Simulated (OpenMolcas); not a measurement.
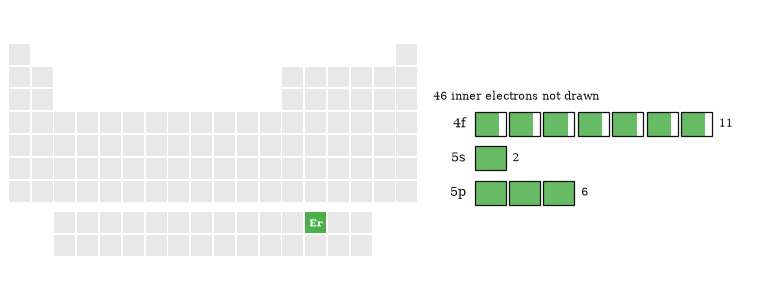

Left, the place of erbium in the periodic table; right, the outer shells of the leading configuration of the lowest level: a box for each of the 2l + 1 orbitals, shaded by the share of the shell that is filled, with the electron count at the right.

**Er³⁺: multiconfigurational calculation (part 1 of 2)**

- system: Er³⁺, among 6 point charges of −1.5 e at 2.77 Å, trigonal prism (D3h), axial distortion 0.91, whose field is part of the energies.
- method: state-averaged CASSCF, active space 11 electrons in the shell 4f, basis ANO-RCC-VDZP, DKH2 scalar Hamiltonian, spin-orbit coupling by RASSI with atomic mean-field integrals (OpenMolcas)

### The input
```
&GATEWAY
Coord
1

Er 0.0 0.0 0.0
Basis=ANO-RCC-VDZP
Group=NoSym
NoMove
AngMom=0.0 0.0 0.0
AMFI
XField
6 Angstrom 0
1.947750 0.000000 1.969561 -1.500000
-0.973875 1.686801 1.969561 -1.500000
-0.973875 -1.686801 1.969561 -1.500000
1.947750 0.000000 -1.969561 -1.500000
-0.973875 1.686801 -1.969561 -1.500000
-0.973875 -1.686801 -1.969561 -1.500000
&SEWARD
&RASSCF
FileOrb=start.orb
Symmetry=1
Spin=4
nActEl=11 0 0
Inactive=27
Ras2=7
CIRoot=35 35 1
SDav=35
CIMx=300
Iter=120 100
PrWF=0.3
OrbListing=Nothing
MaxOrb=0
>>> COPY $Project.JobIph JOB001
&RASSCF
FileOrb=start.orb
Symmetry=1
Spin=2
nActEl=11 0 0
Inactive=27
Ras2=7
CIRoot=112 112 1
SDav=112
CIMx=300
Iter=120 100
PrWF=0.3
OrbListing=Nothing
MaxOrb=0
CIOnly
>>> COPY $Project.JobIph JOB002
&RASSI
NrOfJobIphs=2 30 65
1 2 3 4 5 6 7 8 9 10 11 12 13 14 15 16 17 18 19 20 21 22 23 24 25 26 27
28 29 30
1 2 3 4 5 6 7 8 9 10 11 12 13 14 15 16 17 18 19 20 21 22 23 24 25 26 27
28 29 30 31 32 33 34 35 36 37 38 39 40 41 42 43 44 45 46 47 48 49 50 51
52 53 54 55 56 57 58 59 60 61 62 63 64 65
IphNames
JOB001
JOB002
EJob
SpinOrbit
DIPRint=1.0
SOCoupling=1000.0
Subsets=2
Property=9
'ANGMOM' 1 'ANGMOM' 2 'ANGMOM' 3 'MLTPL  1' 1 'MLTPL  1' 2 'MLTPL  1' 3
'AMFI' 1 'AMFI' 2 'AMFI' 3
SOProperty=3
'ANGMOM' 1 'ANGMOM' 2 'ANGMOM' 3
```

The file start.orb holds starting orbitals from an earlier step. A driver script formed the levels outside the program, from RASSI's spin-orbit matrix and the active-space energies, averaged over the components of each term or state.

Hardware: 1 CPU thread, shared host.

Launched with:
```bash
OMP_NUM_THREADS=1 MOLCAS_MEM=2252 MOLCAS_PROJECT=a pymolcas a.inp > a.log  # once for each step of the input, in one work folder
```

### The program's output (extracts)
```
--- SEWARD ---
Basis set label: ER.ANO-RCC...7S6P4D2F1G.

      Electronic valence basis set:
      ------------------
      Associated Effective Charge  68.000000 au
      Associated Actual Charge     68.000000 au
      Nuclear Model: Point charge

      Shell  nPrim  nBasis  Cartesian Spherical Contaminant
         s      25       7        X
         p      22       6        X
         d      15       4                 X
         f      11       2                 X
         g       4       1                 X
                  Relativistic Douglas-Kroll-Hess integrals:
                    - DKH order of Hamiltonian: 2
                    - DKH order of Properties : 0
                  Atomic mean-field integrals
--- RASSCF ---
Wave function specifications:
      -----------------------------

      Number of closed shell electrons          54
      Number of electrons in active shells      11
      Max number of holes in RAS1 space          0
      Max nr of electrons in RAS3 space          0
      Number of inactive orbitals               27
      Number of active orbitals                  7
      Number of secondary orbitals              34
      Spin quantum number                      1.5
      State symmetry                             1
Orbital specifications:
      -----------------------

      Symmetry species                           1
                                                 a
      Frozen orbitals                            0
      Inactive orbitals                         27
      Active orbitals                            7
      RAS1 orbitals                              0
      RAS2 orbitals                              7
      RAS3 orbitals                              0
      Secondary orbitals                        34
      Deleted orbitals                           0
      Number of basis functions                 68
      Number of CSFs                            35
      Number of root(s) required                35
      Iter CI   SX   CI       RASSCF       Energy    max ROT     max BLB   max BLB  Level Ln srch  Step   QN
          iter iter root      energy       change     param      element    value   shift minimum  type update
 Nr of preliminary CI iterations:   1
      Total energies have been shifted. Add               -13000.00 au
        1   1    8    0   -77.86996217    0.00E+00  -6.62E-02   31  56 1  3.70E-01*  0.00   0.00    SX    NO
        2   1    9    0   -77.90360673   -3.36E-02* -7.25E-02   28  53 1 -3.66E-01*  0.04   0.00    SX    NO
        3   1    8    0   -77.88823583    1.54E-02* -7.24E-02   29  54 1  4.01E-01*  0.00   0.00    SX    NO
        4   1    9    0   -77.89288004   -4.64E-03* -7.38E-02   28  53 1 -3.77E-01*  0.06   0.00    SX    NO
        5   1    8    0   -77.88060973    1.23E-02*  4.01E-02   28  53 1  4.14E-01*  0.00   0.49    SX   YES
        6   1    8    0   -78.02235006   -1.42E-01* -3.04E-03   34  59 1 -2.83E-02*  0.00   0.93    QN   YES
        7   1    7    0   -78.02311853   -7.68E-04*  5.75E-04   34  59 1  5.73E-03*  0.00   0.85    QN   YES
        8   1    5    0   -78.02314422   -2.57E-05* -3.11E-05   25  40 1  1.59E-04*  0.00   1.02    QN   YES
        9   1    4    0   -78.02314428   -5.77E-08* -4.87E-06   25  40 1  2.37E-05   0.00   1.12    QN   YES
       10   1    3    0   -78.02314428   -9.57E-10   1.75E-06   25  47 1  2.01E-06   0.00   1.04    QN   YES
      Convergence after 10 iterations
       11   1    3    0   -78.02314428   -2.73E-11   1.75E-06   33  46 1 -6.34E-07   0.00   1.04    QN   YES
      Natural orbitals and occupation numbers for root  1
      sym 1:   1.734250   1.325049   1.836479   1.209169   1.836479   1.325049   1.733525
      Natural orbitals and occupation numbers for root  2
      sym 1:   1.780661   1.964797   1.219339   1.618705   1.587120   1.416497   1.412880
      Natural orbitals and occupation numbers for root  3
      sym 1:   1.619961   1.415358   1.964681   1.219870   1.412272   1.587728   1.780130
::    RASSCF root number  1 Total energy: -13078.10686993
::    RASSCF root number  2 Total energy: -13078.10678584
::    RASSCF root number  3 Total energy: -13078.10678584
::    RASSCF root number  4 Total energy: -13078.10653490
::    RASSCF root number  5 Total energy: -13078.10653490
::    RASSCF root number  6 Total energy: -13078.10613167
::    RASSCF root number  7 Total energy: -13078.10612507
::    RASSCF root number  8 Total energy: -13078.10560601
::    RASSCF root number  9 Total energy: -13078.10560601
::    RASSCF root number 10 Total energy: -13078.10506140
::    RASSCF root number 11 Total energy: -13078.10506140
::    RASSCF root number 12 Total energy: -13078.10467993
::    RASSCF root number 13 Total energy: -13078.10467993
::    RASSCF root number 14 Total energy: -13078.02490309
::    RASSCF root number 15 Total energy: -13078.02489958
::    RASSCF root number 16 Total energy: -13078.02321667
::    RASSCF root number 17 Total energy: -13078.02321667
::    RASSCF root number 18 Total energy: -13078.02321105
::    RASSCF root number 19 Total energy: -13078.02237187
::    RASSCF root number 20 Total energy: -13078.02237187
::    RASSCF root number 21 Total energy: -13078.02213041
::    RASSCF root number 22 Total energy: -13077.97591798
::    RASSCF root number 23 Total energy: -13077.97591274
::    RASSCF root number 24 Total energy: -13077.97583313
::    RASSCF root number 25 Total energy: -13077.97583313
::    RASSCF root number 26 Total energy: -13077.97573614
::    RASSCF root number 27 Total energy: -13077.97573614
::    RASSCF root number 28 Total energy: -13077.97569786
::    RASSCF root number 29 Total energy: -13077.97569786
::    RASSCF root number 30 Total energy: -13077.97563506
--- RASSCF ---
Wave function specifications:
      -----------------------------

      Number of closed shell electrons          54
      Number of electrons in active shells      11
      Max number of holes in RAS1 space          0
      Max nr of electrons in RAS3 space          0
      Number of inactive orbitals               27
      Number of active orbitals                  7
      Number of secondary orbitals              34
      Spin quantum number                      0.5
      State symmetry                             1
Orbital specifications:
      -----------------------

      Symmetry species                           1
                                                 a
      Frozen orbitals                            0
      Inactive orbitals                         27
      Active orbitals                            7
      RAS1 orbitals                              0
      RAS2 orbitals                              7
      RAS3 orbitals                              0
      Secondary orbitals                        34
      Deleted orbitals                           0
      Number of basis functions                 68
      Number of CSFs                           112
      Number of root(s) required               112
      Iter CI   SX   CI       RASSCF       Energy    max ROT     max BLB   max BLB  Level Ln srch  Step   QN
          iter iter root      energy       change     param      element    value   shift minimum  type update
 Nr of preliminary CI iterations:   1
        1   1    0    0-13077.89824249    0.00E+00   0.00E+00   28  53 1 -1.14E-02*  0.00   0.00    SX    NO
      Natural orbitals and occupation numbers for root  1
      sym 1:   1.612104   1.611951   1.539159   1.582303   1.539159   1.557648   1.557677
      Natural orbitals and occupation numbers for root  2
      sym 1:   1.612104   1.611951   1.539159   1.582303   1.539159   1.557677   1.557648
      Natural orbitals and occupation numbers for root  3
      sym 1:   1.590272   1.600269   1.600258   1.477928   1.590037   1.570618   1.570618
::    RASSCF root number  1 Total energy: -13078.02499423
::    RASSCF root number  2 Total energy: -13078.02499423
::    RASSCF root number  3 Total energy: -13078.02483018
::    RASSCF root number  4 Total energy: -13078.02483018
::    RASSCF root number  5 Total energy: -13078.02465461
::    RASSCF root number  6 Total energy: -13078.02465416
::    RASSCF root number  7 Total energy: -13078.02449671
::    RASSCF root number  8 Total energy: -13078.02449671
::    RASSCF root number  9 Total energy: -13078.02439304
::    RASSCF root number 10 Total energy: -13078.02439304
::    RASSCF root number 11 Total energy: -13078.02435772
::    RASSCF root number 12 Total energy: -13077.99902031
::    RASSCF root number 13 Total energy: -13077.99902031
::    RASSCF root number 14 Total energy: -13077.99802769
::    RASSCF root number 15 Total energy: -13077.99802705
::    RASSCF root number 16 Total energy: -13077.99724814
::    RASSCF root number 17 Total energy: -13077.99724814
::    RASSCF root number 18 Total energy: -13077.99676246
::    RASSCF root number 19 Total energy: -13077.99676246
::    RASSCF root number 20 Total energy: -13077.99659924
::    RASSCF root number 21 Total energy: -13077.98564539
::    RASSCF root number 22 Total energy: -13077.98549448
::    RASSCF root number 23 Total energy: -13077.98549448
::    RASSCF root number 24 Total energy: -13077.98505077
::    RASSCF root number 25 Total energy: -13077.98505077
::    RASSCF root number 26 Total energy: -13077.98433945
::    RASSCF root number 27 Total energy: -13077.98433865
::    RASSCF root number 28 Total energy: -13077.98339639
::    RASSCF root number 29 Total energy: -13077.98339639
::    RASSCF root number 30 Total energy: -13077.98227002
```

(Continued in part 2.) Outcome of the run: converged.

The OpenMolcas run behind this needed 34 s of wall time on one thread (processor not recorded).
